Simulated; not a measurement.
# BO+ (triplet): one geometry, many settings

What do other methods and options give for BO+ (triplet) at this geometry, and how long do they take?

Method: the settings change from run to run; program: unnamed code, Gaussian basis.

16 further runs of the same task are left out: 2 for a known fault of the program, 3 that didn't finish, 11 set aside as unsound or not needed. Runs told in other sessions of the task aren't counted.

### Step 1. What is computed

The geometry is a PBE0/def2-TZVP stationary point (not a proven minimum) of the parent state, kept for this charge and spin.

2 atoms, charge 1, spin multiplicity 3.

Atoms are counted from 1 here; the program's logs count them from 0.

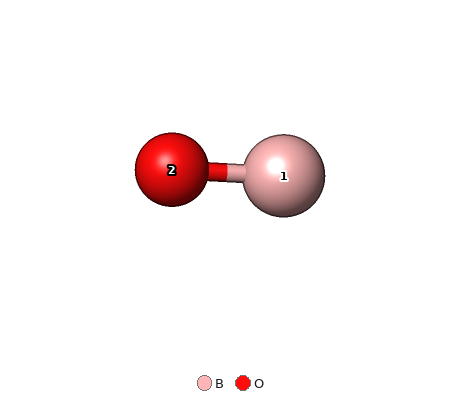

The structure; boron pink, oxygen red; atoms are numbered from 1 in the order of the file.

### Step 2. BCCD on ROHF/cc-pVDZ

Contents of in.yaml:

```yaml
crystal:
  periodic: [false, false, false]
  atoms:
    - {symbol: B, position_ang: [0.000000, 0.000000, 0.000000]}
    - {symbol: O, position_ang: [0.000000, 0.000000, 1.200581]}
basis:
  gaussian: {orbitals: cc-pVDZ}
total_charge: 1
magnetization: {spin_polarized: false, initial_magnetization: 2}
hamiltonian: {pseudopotentials: {relativity: none}}
correlation: {method: bccd, electrons: outside_noble_gas}
```

Command:

```console
> dft run in.yaml --threads 1 --pin off --events-out ev --progress --plain --max-ram 2393MiB
```

What it wrote:

```text
Functional definition: HF
  name "HF"
  cite "Fock, Z. Phys. 61, 126 (1930) doi:10.1007/BF01340294"
  parent pbe
  exchange = exact_x
  correlation = 0
260 factors; integrals over basis functions are off by at most 8.1e-4 eV
mean field evaluation 1: about -2692.5895 eV, gradient 3.8e1 eV
mean field evaluation 2: about -2692.5913 eV, gradient 3.8e1 eV
mean field evaluation 4: about -2696.2875 eV, gradient 2.6e0 eV
mean field evaluation 8: about -2696.3398 eV, gradient 5.8e-4 eV
mean field evaluation 16: about -2696.3366 eV, gradient 1.8e-1 eV
mean field evaluation 32: about -2696.3398 eV, gradient 8.9e-3 eV
mean field evaluation 64: about -2694.1981 eV, gradient 1.9e-2 eV
mean field -2696.33978264 eV, -99.0886593673 hartree, gradient 1.0e-6 eV, S^2 2.000000; 3 other end points of the search recorded, 0 dependent functions left out
mean field evaluation 96: about -2694.4951 eV, gradient 1.6e0 eV
determinant -2696.33978264 eV, -99.0886593673 hartree, with singles and doubles -2701.38288372 eV, -99.2739899136 hartree
determinant -2694.19810368 eV, -99.0099541173 hartree, with singles and doubles -2699.51335708 eV, -99.2052860769 hartree
2 core orbitals not correlated: weight in the atoms' cores, before any rotation towards them, 1.000 or more for the frozen orbitals, at most 0.000 for the correlated occupied ones
reference -2696.33978264 eV, -99.0886593673 hartree; 5, 3 occupied and 21, 23 virtual orbitals, 260 factors
second order -4.54019730 eV of doubles, -0.06348945 eV of singles
cycle   1  -5.02886266 eV  change    1.4e-2 eV  update   1.1e-2
cycle   2  -5.02693045 eV  change    1.9e-3 eV  update   2.7e-3
cycle   3  -5.02795580 eV  change   -1.0e-3 eV  update   9.5e-4
cycle   4  -5.02742262 eV  change    5.3e-4 eV  update   2.6e-4
cycle   5  -5.02753657 eV  change   -1.1e-4 eV  update   1.3e-4
cycle   6  -5.02760764 eV  change   -7.1e-5 eV  update   5.6e-5
cycle   7  -5.02763810 eV  change   -3.0e-5 eV  update   2.7e-5
cycle   8  -5.02764443 eV  change   -6.3e-6 eV  update   8.8e-6
cycle   9  -5.02764575 eV  change   -1.3e-6 eV  update   2.8e-6
Total energy: -2701.36742839 eV, -99.2734219409 hartree
```

It took 0.54 s on 1 thread of Arm Neoverse V2, shared host.

From the report: correlation -5.0276 eV; largest double amplitude 0.06.

### Step 3. CCSD on ROHF/x2c-TZVPPall

Contents of in.yaml:

```yaml
crystal:
  periodic: [false, false, false]
  atoms:
    - {symbol: B, position_ang: [0.000000, 0.000000, 0.000000]}
    - {symbol: O, position_ang: [0.000000, 0.000000, 1.200581]}
basis:
  gaussian: {orbitals: x2c-TZVPPall}
total_charge: 1
magnetization: {spin_polarized: false, initial_magnetization: 2}
correlation: {method: ccsd, electrons: valence, diis_vectors: 4}
scf: {lower_state_search: off}
```

Same command.

What it wrote:

```text
Functional definition: HF
  name "HF"
  cite "Fock, Z. Phys. 61, 126 (1930) doi:10.1007/BF01340294"
  parent pbe
  exchange = exact_x
  correlation = 0
these checks for a lower state are left out or cut short: stability, starts, cluster_reference, orbital_swaps, neighbouring_geometries, increment
404 factors; integrals over basis functions are off by at most 1.4e-3 eV
mean field evaluation 1: about -2694.8651 eV, gradient 4.3e1 eV
mean field evaluation 2: about -2694.8666 eV, gradient 4.3e1 eV
mean field evaluation 4: about -2698.8205 eV, gradient 3.2e0 eV
mean field evaluation 8: about -2698.8806 eV, gradient 6.3e-4 eV
mean field -2698.88058225 eV, -99.1820320306 hartree, gradient 2.8e-6 eV, S^2 2.000000; 0 other end points of the search recorded, 0 dependent functions left out
2 core orbitals not correlated: weight in the atoms' cores, before any rotation towards them, 1.000 or more for the frozen orbitals, at most 0.000 for the correlated occupied ones
reference -2698.88058225 eV, -99.1820320306 hartree; 5, 3 occupied and 55, 57 virtual orbitals, 404 factors
second order -5.81952239 eV of doubles, -0.07746735 eV of singles
cycle   1  -6.12204347 eV  change   -2.2e-1 eV  update   5.4e-2
cycle   2  -6.26615475 eV  change   -1.4e-1 eV  update   1.9e-2
cycle   3  -6.31527489 eV  change   -4.9e-2 eV  update   1.2e-2
cycle   4  -6.30985568 eV  change    5.4e-3 eV  update   3.7e-3
cycle   5  -6.31034812 eV  change   -4.9e-4 eV  update   1.7e-3
cycle   6  -6.31105852 eV  change   -7.1e-4 eV  update   6.8e-4
cycle   7  -6.31161918 eV  change   -5.6e-4 eV  update   3.1e-4
cycle   8  -6.31177169 eV  change   -1.5e-4 eV  update   9.0e-5
cycle   9  -6.31188354 eV  change   -1.1e-4 eV  update   4.4e-5
cycle  10  -6.31189831 eV  change   -1.5e-5 eV  update   2.2e-5
cycle  11  -6.31189910 eV  change   -7.9e-7 eV  update   1.0e-5
cycle  12  -6.31189527 eV  change    3.8e-6 eV  update   3.8e-6
Total energy: -2705.19247752 eV, -99.4139899035 hartree
Relativity: scalar
Checks for a lower state left out: stability, starts, cluster_reference, orbital_swaps, neighbouring_geometries, increment
```

Wall time 0.78 s (1 thread of Arm Neoverse V2, shared host).

From the report: correlation -6.3119 eV; T1 0.020; largest double amplitude 0.05.

### Step 4. MRCISD+Q(6,4)/def2-SVP

Contents of in.yaml:

```yaml
crystal:
  periodic: [false, false, false]
  atoms:
    - {symbol: B, position_ang: [0.000000, 0.000000, 0.000000]}
    - {symbol: O, position_ang: [0.000000, 0.000000, 1.200581]}
basis:
  gaussian: {orbitals: def2-SVP}
total_charge: 1
magnetization: {spin_polarized: false, initial_magnetization: 2}
correlation: {method: fic_mrcisd_q, electrons: all, active_space: {window: {electrons: 6, orbitals: 4}, states: [{multiplicity: 3, weights: [0.5, 0.5, 1]}]}}
```

Same command.

What it wrote:

```text
Functional definition: HF
  name "HF"
  cite "Fock, Z. Phys. 61, 126 (1930) doi:10.1007/BF01340294"
  parent pbe
  exchange = exact_x
  correlation = 0
462 factors; integrals over basis functions are off by at most 2.0e-7 eV
mean field evaluation 1: about -2690.1961 eV, gradient 3.8e1 eV
mean field evaluation 2: about -2690.1986 eV, gradient 3.8e1 eV
mean field evaluation 4: about -2693.9052 eV, gradient 2.5e0 eV
mean field evaluation 8: about -2693.9531 eV, gradient 5.4e-4 eV
mean field evaluation 16: about -2693.9531 eV, gradient 9.2e-5 eV
mean field -2693.95313551 eV, -99.0009517028 hartree, gradient 2.1e-6 eV, S^2 2.000000; 2 other end points of the search recorded, 0 dependent functions left out
reference -2693.95313551 eV, -99.0009517028 hartree; 7, 5 occupied and 21, 23 virtual orbitals, 462 factors
state -2693.88688179 eV, -98.9985169236 hartree
state -2693.88688179 eV, -98.9985169236 hartree
state -2691.90382533 eV, -98.9256409429 hartree
contracted CI cycle   1: correlation 0.00000000 eV, 0.0000000000 hartree, residual 2.50e1 eV
contracted CI cycle   2: correlation -4.85951771 eV, -0.1785839819 hartree, residual 3.27e0 eV
contracted CI cycle   3: correlation -4.99822381 eV, -0.1836813369 hartree, residual 1.02e0 eV
contracted CI cycle   4: correlation -5.01105889 eV, -0.1841530177 hartree, residual 2.96e-1 eV
contracted CI cycle   5: correlation -5.01203927 eV, -0.1841890458 hartree, residual 7.98e-2 eV
contracted CI cycle   6: correlation -5.01212034 eV, -0.1841920252 hartree, residual 2.27e-2 eV
contracted CI cycle   7: correlation -5.01212678 eV, -0.1841922617 hartree, residual 7.06e-3 eV
contracted CI cycle   8: correlation -5.01212740 eV, -0.1841922845 hartree, residual 2.30e-3 eV
contracted CI cycle   9: correlation -5.01212746 eV, -0.1841922870 hartree, residual 7.22e-4 eV
contracted CI cycle   1: correlation 0.00000000 eV, 0.0000000000 hartree, residual 2.50e1 eV
contracted CI cycle   2: correlation -4.85951771 eV, -0.1785839819 hartree, residual 3.27e0 eV
contracted CI cycle   3: correlation -4.99822380 eV, -0.1836813369 hartree, residual 1.02e0 eV
contracted CI cycle   4: correlation -5.01105889 eV, -0.1841530176 hartree, residual 2.96e-1 eV
contracted CI cycle   5: correlation -5.01203927 eV, -0.1841890458 hartree, residual 7.98e-2 eV
contracted CI cycle   6: correlation -5.01212034 eV, -0.1841920252 hartree, residual 2.27e-2 eV
contracted CI cycle   7: correlation -5.01212678 eV, -0.1841922617 hartree, residual 7.06e-3 eV
contracted CI cycle   8: correlation -5.01212740 eV, -0.1841922845 hartree, residual 2.30e-3 eV
contracted CI cycle   9: correlation -5.01212746 eV, -0.1841922869 hartree, residual 7.22e-4 eV
state -2693.88688179 eV, -98.9985169236 hartree; corrected -2699.20212150 eV, -99.1938483800 hartree
state -2693.88688179 eV, -98.9985169236 hartree; corrected -2699.20212149 eV, -99.1938483800 hartree
contracted CI cycle   1: correlation 0.00000000 eV, 0.0000000000 hartree, residual 2.52e1 eV
contracted CI cycle   2: correlation -5.03286650 eV, -0.1849544326 hartree, residual 3.51e0 eV
contracted CI cycle   3: correlation -5.22827923 eV, -0.1921357178 hartree, residual 1.49e0 eV
contracted CI cycle   4: correlation -5.25953985 eV, -0.1932845246 hartree, residual 4.83e-1 eV
contracted CI cycle   5: correlation -5.26252924 eV, -0.1933943825 hartree, residual 1.21e-1 eV
contracted CI cycle   6: correlation -5.26271170 eV, -0.1934010877 hartree, residual 3.32e-2 eV
contracted CI cycle   7: correlation -5.26272656 eV, -0.1934016339 hartree, residual 9.98e-3 eV
contracted CI cycle   8: correlation -5.26272805 eV, -0.1934016887 hartree, residual 3.37e-3 eV
contracted CI cycle   9: correlation -5.26272820 eV, -0.1934016940 hartree, residual 1.09e-3 eV
state -2691.90382533 eV, -98.9256409429 hartree; corrected -2697.51955583 eV, -99.1320152323 hartree
Total energy: -2698.36083866 eV, -99.1629318062 hartree
```

It took 0.66 s on 1 thread of Arm Neoverse V2, shared host.

From the report: 4 determinants; active occupations (of the averaged states) 1.75, 1.75, 1.50, 1.00.

### Step 5. NEVPT4(SD)(4,6)/6-31G

Contents of in.yaml:

```yaml
crystal:
  periodic: [false, false, false]
  atoms:
    - {symbol: B, position_ang: [0.000000, 0.000000, 0.000000]}
    - {symbol: O, position_ang: [0.000000, 0.000000, 1.200581]}
basis:
  gaussian: {orbitals: 6-31G}
total_charge: 1
magnetization: {spin_polarized: false, initial_magnetization: 2}
correlation: {method: fic_nevpt4_sd, electrons: outside_noble_gas, active_space: {window: {electrons: 4, orbitals: 6}}}
```

Launched as before.

What it wrote:

```text
Functional definition: HF
  name "HF"
  cite "Fock, Z. Phys. 61, 126 (1930) doi:10.1007/BF01340294"
  parent pbe
  exchange = exact_x
  correlation = 0
201 factors; integrals over basis functions are off by at most 1.1e-4 eV
mean field evaluation 1: about -2690.7907 eV, gradient 3.8e1 eV
mean field evaluation 2: about -2690.8048 eV, gradient 3.8e1 eV
mean field evaluation 4: about -2694.6410 eV, gradient 2.7e0 eV
mean field evaluation 8: about -2694.6993 eV, gradient 8.8e-4 eV
mean field evaluation 16: about -2694.6993 eV, gradient 1.1e-1 eV
mean field evaluation 32: about -2694.5230 eV, gradient 5.4e0 eV
mean field -2694.69932888 eV, -99.0283738035 hartree, gradient 1.0e-6 eV, S^2 2.000000; 4 other end points of the search recorded, 0 dependent functions left out
reference -2694.69932888 eV, -99.0283738035 hartree; 7, 5 occupied and 11, 13 virtual orbitals, 201 factors
state -2695.69037694 eV, -99.0647941480 hartree
state -2695.69037694 eV, -99.0647941480 hartree; corrected -2697.97300074 eV, -99.1486790255 hartree
Total energy: -2697.97300074 eV, -99.1486790255 hartree
```

Run time: 0.63 s. Hardware: 1 thread of Arm Neoverse V2, shared host.

From the report: 225 determinants; active occupations 1.96, 1.00, 0.99, 0.04, 0.01, 0.00.

### Step 6. The runs in one table

```csv
level,correlated,functions,energy (eV),time
BCCD on ROHF/cc-pVDZ,outside noble gas,28,-2701.3674,0.54 s
CCSD on ROHF/x2c-TZVPPall,valence,62,-2705.1925,0.78 s
"MRCISD+Q(6,4)/def2-SVP (mean of several states)",all,28,-2698.3608,0.66 s
"NEVPT4(SD)(4,6)/6-31G",outside noble gas,18,-2697.9730,0.63 s
```

### Step 7. What came out

```
quantity                              value
    runs                                  4
quickest       BCCD on ROHF/cc-pVDZ, 0.54 s
 slowest  CCSD on ROHF/x2c-TZVPPall, 0.78 s
```

What this shows: Total energies in different bases, with other cores or another treatment of relativity can't be set against each other. The times lie within a factor of two.
